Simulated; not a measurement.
**WH (sextet): RPA-PBE over a scan of the distance W1–H2, def2-TZVP**

Aim: run WH (sextet) with these functionals over a scan of the distance W1–H2, and hold them against the top wave-function level at the same points.

The runs use an electronic-structure code, Gaussian basis; def2-TZVP, all electrons in the functionals, frozen cores in the correlation of double hybrids and RPA.

Plan: RPA-PBE, at 1.373 Å; 1.538 Å; 1.713 Å; 1.914 Å; 2.068 Å; 2.320 Å; 2.707 Å; 3.102 Å; 3.833 Å; 4.736 Å; 5.893 Å.

12 further runs of the same task are left out: 1 for a known fault of the program, 11 that didn't finish.

**1. What is computed**

The geometry derives from a PBE0/def2-TZVP stationary point (not a proven minimum). One bond is set to the value named and the two fragments are kept rigid. No spin-orbit coupling is included. Elements past krypton take def2 core potentials.

2 atoms, charge 0, spin multiplicity 6.

Atoms are counted from 1 here; the program's logs count them from 0.

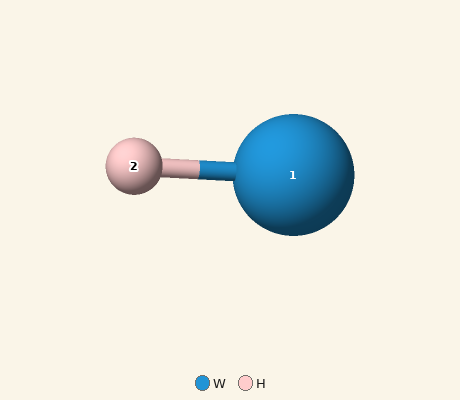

The geometry (tungsten blue, hydrogen pink); atoms are numbered from 1 in the order of the file.

No dispersion term is added.

The geometry shown and the zero of energy belong to the point 1.713 Å. The yardstick, UCCSD(T), and other wave-function levels (R restricted, U unrestricted, valence and pair active spaces) come from earlier runs.

**2. RPA-PBE, 1.373 Å**

File in.yaml:

```yaml
crystal:
  periodic: [false, false, false]
  atoms:
    - {symbol: W, position_ang: [0.000000, 0.000000, 0.000000]}
    - {symbol: H, position_ang: [0.000000, 0.000000, 1.373000]}
basis:
  gaussian: {orbitals: def2-TZVP}
magnetization: {spin_polarized: true, initial_magnetization: 5}
hamiltonian: {xc: {name: PBE}}
correlation: {method: rpa, electrons: outside_noble_gas}
```

Started as:

```
$ dft run in.yaml --threads 1 --pin off --events-out ev --progress --plain --max-ram 4096MiB --backend cpu
```

What it wrote:

```text
Functional definition: PBE
  name "PBE"
  cite "Perdew, Burke & Ernzerhof, Phys. Rev. Lett. 77, 3865 (1996) doi:10.1103/PhysRevLett.77.3865"
  parent pbe
  parameter kappa = 0.804
  parameter beta = 0.06672455060314922
  exchange = pbe_x(kappa = kappa, mu = beta*pi^2/3)
  correlation = pbe_c(beta = beta)
422 factors; integrals over basis functions are off by at most 6.3e-4 eV
mean field evaluation 1: about -1834.6271 eV, gradient 2.3e1 eV
mean field evaluation 2: about -1834.6247 eV, gradient 2.3e1 eV
mean field evaluation 4: about -1837.4906 eV, gradient 2.6e0 eV
mean field evaluation 8: about -1837.5410 eV, gradient 2.5e-1 eV
mean field evaluation 16: about -1837.5415 eV, gradient 7.3e-6 eV
mean field evaluation 32: about -1828.9257 eV, gradient 1.3e1 eV
mean field -1837.54152052 eV, -67.5284053488 hartree, gradient 3.8e-6 eV, S^2 8.756544; 0 other end points of the search recorded, 0 dependent functions left out
4 core orbitals not correlated: weight in the atoms' cores, before any rotation towards them, 0.998 or more for the frozen orbitals, at most 0.002 for the correlated occupied ones
reference -1819.09537609 eV, -66.8505220442 hartree; 6, 1 occupied and 36, 41 virtual orbitals, 422 factors
Total energy: -1824.66423850 eV, -67.0551739630 hartree
```

Run time: 1.4 s. Hardware: 1 thread of AMD EPYC 7R13, shared host.

From the report: ⟨S²⟩ of the determinant 8.757 (pure sextet: 8.75).

**3. RPA-PBE, 1.538 Å**

in.yaml, as its differences from that of step 2:

```diff
@@ -4,3 +4,3 @@
     - {symbol: W, position_ang: [0.000000, 0.000000, 0.000000]}
-    - {symbol: H, position_ang: [0.000000, 0.000000, 1.373000]}
+    - {symbol: H, position_ang: [0.000000, 0.000000, 1.538000]}
 basis:
```

Same command.

What it wrote, shortened:

```text
Functional definition: PBE
  name "PBE"
  cite "Perdew, Burke & Ernzerhof, Phys. Rev. Lett. 77, 3865 (1996) doi:10.1103/PhysRevLett.77.3865"
  parent pbe
[...]
422 factors; integrals over basis functions are off by at most 1.0e-3 eV
[...]
mean field -1838.57641703 eV, -67.5664370941 hartree, gradient 2.4e-6 eV, S^2 8.760096; 0 other end points of the search recorded, 0 dependent functions left out
4 core orbitals not correlated: weight in the atoms' cores, before any rotation towards them, 0.999 or more for the frozen orbitals, at most 0.000 for the correlated occupied ones
reference -1820.22789352 eV, -66.8921412922 hartree; 6, 1 occupied and 36, 41 virtual orbitals, 422 factors
Total energy: -1825.77518299 eV, -67.0960004202 hartree
```

It took 1.4 s on 1 thread of AMD EPYC 7R13, shared host.

From the report: ⟨S²⟩ of the determinant 8.760 (pure sextet: 8.75).

**4. RPA-PBE, 1.713 Å**

in.yaml, as its differences from that of step 3:

```diff
@@ -4,3 +4,3 @@
     - {symbol: W, position_ang: [0.000000, 0.000000, 0.000000]}
-    - {symbol: H, position_ang: [0.000000, 0.000000, 1.538000]}
+    - {symbol: H, position_ang: [0.000000, 0.000000, 1.712600]}
 basis:
```

Launched as before.

What it wrote, shortened:

```text
Functional definition: PBE
  name "PBE"
  cite "Perdew, Burke & Ernzerhof, Phys. Rev. Lett. 77, 3865 (1996) doi:10.1103/PhysRevLett.77.3865"
  parent pbe
[...]
424 factors; integrals over basis functions are off by at most 9.5e-4 eV
[...]
mean field -1838.84958335 eV, -67.5764757710 hartree, gradient 3.8e-6 eV, S^2 8.765802; 0 other end points of the search recorded, 0 dependent functions left out
4 core orbitals not correlated: weight in the atoms' cores, before any rotation towards them, 1.000 or more for the frozen orbitals, at most 0.000 for the correlated occupied ones
reference -1820.57320126 eV, -66.9048311176 hartree; 6, 1 occupied and 36, 41 virtual orbitals, 424 factors
Total energy: -1826.09956297 eV, -67.1079211645 hartree
```

It took 1.6 s on 1 thread of AMD EPYC 7R13, shared host.

From the report: ⟨S²⟩ of the determinant 8.766 (pure sextet: 8.75).

**5. RPA-PBE, 1.914 Å**

in.yaml, as its differences from that of step 4:

```diff
@@ -4,3 +4,3 @@
     - {symbol: W, position_ang: [0.000000, 0.000000, 0.000000]}
-    - {symbol: H, position_ang: [0.000000, 0.000000, 1.712600]}
+    - {symbol: H, position_ang: [0.000000, 0.000000, 1.914000]}
 basis:
```

Same command.

What it wrote, shortened:

```text
Functional definition: PBE
  name "PBE"
  cite "Perdew, Burke & Ernzerhof, Phys. Rev. Lett. 77, 3865 (1996) doi:10.1103/PhysRevLett.77.3865"
  parent pbe
[...]
422 factors; integrals over basis functions are off by at most 1.5e-3 eV
[...]
mean field -1838.65016569 eV, -67.5691473072 hartree, gradient 3.9e-6 eV, S^2 8.776754; 0 other end points of the search recorded, 0 dependent functions left out
4 core orbitals not correlated: weight in the atoms' cores, before any rotation towards them, 1.000 or more for the frozen orbitals, at most 0.000 for the correlated occupied ones
reference -1820.41065316 eV, -66.8988575850 hartree; 6, 1 occupied and 36, 41 virtual orbitals, 422 factors
Total energy: -1825.93494813 eV, -67.1018716805 hartree
```

It took 1.4 s on 1 thread of AMD EPYC 7R13, shared host.

From the report: ⟨S²⟩ of the determinant 8.777 (pure sextet: 8.75).

From 1.713 Å: +15.9 kJ/mol.

**6. RPA-PBE, 2.068 Å**

in.yaml, as its differences from that of step 5:

```diff
@@ -4,3 +4,3 @@
     - {symbol: W, position_ang: [0.000000, 0.000000, 0.000000]}
-    - {symbol: H, position_ang: [0.000000, 0.000000, 1.914000]}
+    - {symbol: H, position_ang: [0.000000, 0.000000, 2.068000]}
 basis:
```

The command is unchanged.

What it wrote, shortened:

```text
Functional definition: PBE
  name "PBE"
  cite "Perdew, Burke & Ernzerhof, Phys. Rev. Lett. 77, 3865 (1996) doi:10.1103/PhysRevLett.77.3865"
  parent pbe
[...]
420 factors; integrals over basis functions are off by at most 1.5e-3 eV
[...]
mean field -1838.33025395 eV, -67.5573907675 hartree, gradient 6.9e-6 eV, S^2 8.791025; 3 other end points of the search recorded, 0 dependent functions left out
4 core orbitals not correlated: weight in the atoms' cores, before any rotation towards them, 1.000 or more for the frozen orbitals, at most 0.000 for the correlated occupied ones
reference -1820.09018596 eV, -66.8870806326 hartree; 6, 1 occupied and 36, 41 virtual orbitals, 420 factors
Total energy: -1825.63288284 eV, -67.0907709860 hartree
```

Wall time 2.6 s (1 thread of AMD EPYC 7R13, shared host).

From the report: ⟨S²⟩ of the determinant 8.791 (pure sextet: 8.75).

From 1.713 Å: +45.0 kJ/mol.

**7. RPA-PBE, 2.320 Å**

in.yaml, as its differences from that of step 6:

```diff
@@ -4,3 +4,3 @@
     - {symbol: W, position_ang: [0.000000, 0.000000, 0.000000]}
-    - {symbol: H, position_ang: [0.000000, 0.000000, 2.068000]}
+    - {symbol: H, position_ang: [0.000000, 0.000000, 2.320000]}
 basis:
```

The command is unchanged.

What it wrote, shortened:

```text
Functional definition: PBE
  name "PBE"
  cite "Perdew, Burke & Ernzerhof, Phys. Rev. Lett. 77, 3865 (1996) doi:10.1103/PhysRevLett.77.3865"
  parent pbe
[...]
420 factors; integrals over basis functions are off by at most 1.1e-3 eV
[...]
mean field -1837.71867316 eV, -67.5349155880 hartree, gradient 2.5e-7 eV, S^2 8.839464; 6 other end points of the search recorded, 0 dependent functions left out
4 core orbitals not correlated: weight in the atoms' cores, before any rotation towards them, 1.000 or more for the frozen orbitals, at most 0.000 for the correlated occupied ones
reference -1819.45731321 eV, -66.8638229879 hartree; 6, 1 occupied and 36, 41 virtual orbitals, 420 factors
Total energy: -1825.04501320 eV, -67.0691671750 hartree
```

Wall time 4.4 s (1 thread of AMD EPYC 7R13, shared host).

From the report: ⟨S²⟩ of the determinant 8.839 (pure sextet: 8.75).

From 1.713 Å: +101.7 kJ/mol.

**8. RPA-PBE, 2.707 Å**

in.yaml, as its differences from that of step 7:

```diff
@@ -4,3 +4,3 @@
     - {symbol: W, position_ang: [0.000000, 0.000000, 0.000000]}
-    - {symbol: H, position_ang: [0.000000, 0.000000, 2.320000]}
+    - {symbol: H, position_ang: [0.000000, 0.000000, 2.707000]}
 basis:
```

The command is unchanged.

What it wrote, shortened:

```text
Functional definition: PBE
  name "PBE"
  cite "Perdew, Burke & Ernzerhof, Phys. Rev. Lett. 77, 3865 (1996) doi:10.1103/PhysRevLett.77.3865"
  parent pbe
[...]
420 factors; integrals over basis functions are off by at most 4.8e-4 eV
[...]
mean field -1836.89232519 eV, -67.5045478603 hartree, gradient 4.1e-6 eV, S^2 9.062157; 10 other end points of the search recorded, 0 dependent functions left out
4 core orbitals not correlated: weight in the atoms' cores, before any rotation towards them, 1.000 or more for the frozen orbitals, at most 0.000 for the correlated occupied ones
reference -1818.79423384 eV, -66.8394552707 hartree; 6, 1 occupied and 36, 41 virtual orbitals, 420 factors
Total energy: -1824.24601161 eV, -67.0398044083 hartree
```

Wall time 6 s (1 thread of AMD EPYC 7R13, shared host).

From the report: ⟨S²⟩ of the determinant 9.062 (pure sextet: 8.75).

From 1.713 Å: +178.8 kJ/mol.

**9. RPA-PBE, 3.102 Å**

in.yaml, as its differences from that of step 8:

```diff
@@ -4,3 +4,3 @@
     - {symbol: W, position_ang: [0.000000, 0.000000, 0.000000]}
-    - {symbol: H, position_ang: [0.000000, 0.000000, 2.707000]}
+    - {symbol: H, position_ang: [0.000000, 0.000000, 3.102000]}
 basis:
```

Same command.

What it wrote, shortened:

```text
Functional definition: PBE
  name "PBE"
  cite "Perdew, Burke & Ernzerhof, Phys. Rev. Lett. 77, 3865 (1996) doi:10.1103/PhysRevLett.77.3865"
  parent pbe
[...]
420 factors; integrals over basis functions are off by at most 2.1e-4 eV
[...]
mean field -1836.37832437 eV, -67.4856586786 hartree, gradient 1.2e-6 eV, S^2 9.380621; 14 other end points of the search recorded, 0 dependent functions left out
4 core orbitals not correlated: weight in the atoms' cores, before any rotation towards them, 1.000 or more for the frozen orbitals, at most 0.000 for the correlated occupied ones
reference -1818.74539140 eV, -66.8376603440 hartree; 6, 1 occupied and 36, 41 virtual orbitals, 420 factors
Total energy: -1823.75913603 eV, -67.0219120608 hartree
```

It took 9 s on 1 thread of AMD EPYC 7R13, shared host.

From the report: ⟨S²⟩ of the determinant 9.381 (pure sextet: 8.75). The determinant is far from a pure spin state, so its energy mixes those of several spin states (harmless only where they are near-degenerate, as at dissociation).

From 1.713 Å: +225.8 kJ/mol.

**10. RPA-PBE, 3.833 Å**

in.yaml, as its differences from that of step 9:

```diff
@@ -4,3 +4,3 @@
     - {symbol: W, position_ang: [0.000000, 0.000000, 0.000000]}
-    - {symbol: H, position_ang: [0.000000, 0.000000, 3.102000]}
+    - {symbol: H, position_ang: [0.000000, 0.000000, 3.833000]}
 basis:
```

Launched as before.

What it wrote, shortened:

```text
Functional definition: PBE
  name "PBE"
  cite "Perdew, Burke & Ernzerhof, Phys. Rev. Lett. 77, 3865 (1996) doi:10.1103/PhysRevLett.77.3865"
  parent pbe
[...]
420 factors; integrals over basis functions are off by at most 4.3e-4 eV
[...]
mean field -1836.04700305 eV, -67.4734828447 hartree, gradient 2.3e-6 eV, S^2 9.701388; 10 other end points of the search recorded, 0 dependent functions left out
4 core orbitals not correlated: weight in the atoms' cores, before any rotation towards them, 1.000 or more for the frozen orbitals, at most 0.000 for the correlated occupied ones
reference -1819.08233996 eV, -66.8500429752 hartree; 6, 1 occupied and 36, 41 virtual orbitals, 420 factors
Total energy: -1823.52130068 eV, -67.0131717727 hartree
```

Wall time 9.5 s (1 thread of AMD EPYC 7R13, shared host).

From the report: ⟨S²⟩ of the determinant 9.701 (pure sextet: 8.75). The determinant is far from a pure spin state, so its energy mixes those of several spin states (harmless only where they are near-degenerate, as at dissociation).

From 1.713 Å: +248.8 kJ/mol.

**11. RPA-PBE, 4.736 Å**

in.yaml, as its differences from that of step 10:

```diff
@@ -4,3 +4,3 @@
     - {symbol: W, position_ang: [0.000000, 0.000000, 0.000000]}
-    - {symbol: H, position_ang: [0.000000, 0.000000, 3.833000]}
+    - {symbol: H, position_ang: [0.000000, 0.000000, 4.736000]}
 basis:
```

Launched as before.

What it wrote, shortened:

```text
Functional definition: PBE
  name "PBE"
  cite "Perdew, Burke & Ernzerhof, Phys. Rev. Lett. 77, 3865 (1996) doi:10.1103/PhysRevLett.77.3865"
  parent pbe
[...]
420 factors; integrals over basis functions are off by at most 3.9e-4 eV
[...]
mean field -1836.00147907 eV, -67.4718098694 hartree, gradient 3.0e-6 eV, S^2 9.747959; 6 other end points of the search recorded, 0 dependent functions left out
4 core orbitals not correlated: weight in the atoms' cores, before any rotation towards them, 1.000 or more for the frozen orbitals, at most 0.000 for the correlated occupied ones
reference -1819.12874229 eV, -66.8517482294 hartree; 6, 1 occupied and 36, 41 virtual orbitals, 420 factors
Total energy: -1823.51503159 eV, -67.0129413881 hartree
```

It took 15 s on 1 thread of AMD EPYC 7R13, shared host.

From the report: ⟨S²⟩ of the determinant 9.748 (pure sextet: 8.75). The determinant is far from a pure spin state, so its energy mixes those of several spin states (harmless only where they are near-degenerate, as at dissociation).

From 1.713 Å: +249.4 kJ/mol.

**12. RPA-PBE, 5.893 Å**

in.yaml, as its differences from that of step 11:

```diff
@@ -4,3 +4,3 @@
     - {symbol: W, position_ang: [0.000000, 0.000000, 0.000000]}
-    - {symbol: H, position_ang: [0.000000, 0.000000, 4.736000]}
+    - {symbol: H, position_ang: [0.000000, 0.000000, 5.893000]}
 basis:
```

Launched as before.

What it wrote, shortened:

```text
Functional definition: PBE
  name "PBE"
  cite "Perdew, Burke & Ernzerhof, Phys. Rev. Lett. 77, 3865 (1996) doi:10.1103/PhysRevLett.77.3865"
  parent pbe
[...]
420 factors; integrals over basis functions are off by at most 2.0e-4 eV
[...]
mean field -1835.99720418 eV, -67.4716527702 hartree, gradient 6.8e-6 eV, S^2 9.750639; 4 other end points of the search recorded, 0 dependent functions left out
4 core orbitals not correlated: weight in the atoms' cores, before any rotation towards them, 1.000 or more for the frozen orbitals, at most 0.000 for the correlated occupied ones
reference -1819.13017254 eV, -66.8518007899 hartree; 6, 1 occupied and 36, 41 virtual orbitals, 420 factors
Total energy: -1823.51335690 eV, -67.0128798444 hartree
```

Run time: 14 s. Hardware: 1 thread of AMD EPYC 7R13, shared host.

From the report: ⟨S²⟩ of the determinant 9.751 (pure sextet: 8.75). The determinant is far from a pure spin state, so its energy mixes those of several spin states (harmless only where they are near-degenerate, as at dissociation).

From 1.713 Å: +249.5 kJ/mol.

**13. Against the wave-function levels**

No level is safe as a reference over these points; UCCSD(T) serves as a yardstick only. It comes from earlier runs at the same points. Energies in kJ/mol, counted from 1.713 Å; blanks weren't run or aren't comparable.

| level | 1.373 Å | 1.538 Å | 1.713 Å | 1.914 Å | 2.068 Å | 2.320 Å | 2.707 Å | 3.102 Å | 3.833 Å | 4.736 Å | 5.893 Å |
| --- | --- | --- | --- | --- | --- | --- | --- | --- | --- | --- | --- |
| UCCSD(T) | 136.8 | 30.5 | 0.0 | 17.1 | 47.5 | 107.6 | 189.9 | 233.5 | 252.0 | 254.4 | 254.6 |
| RPA-PBE | 138.5 | 31.3 | 0.0 | 15.9 | 45.0 | 101.7 | 178.8 | 225.8 | 248.8 | 249.4 | 249.5 |

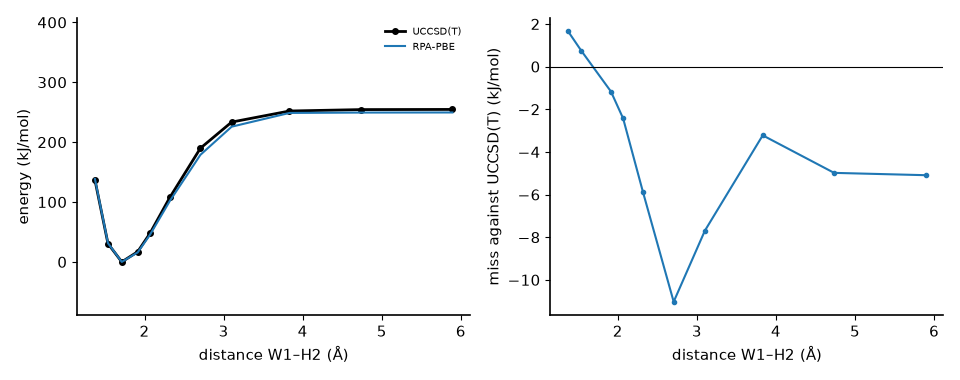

Left: the curves (the axis may cut off levels that run far away). Right: misses against UCCSD(T), in the same colours.

Largest miss and mean time a point (UCCSD(T) took 7.3 s a point; shared hosts):

| level | largest miss (kJ/mol) | where | time a point |
| --- | --- | --- | --- |
| RPA-PBE | -11.0 | 2.707 Å | 6 s |

**14. Outcome**

| quantity | value |
| --- | --- |
| span of the UCCSD(T) curve | 254.6 kJ/mol |
| largest miss, RPA-PBE | -11.0 kJ/mol (2.707 Å) |

In words: RPA-PBE strays by up to 11.0 kJ/mol, at 2.707 Å. RPA-PBE clearly breaks the spin symmetry at some points (⟨S²⟩ up to 1.00 above the pure value), so energy there is bought with a mixed spin. Functionals and the yardstick converge differently with the basis, so part of each miss in def2-TZVP is the basis. The yardstick itself may be off where one determinant is a poor start.
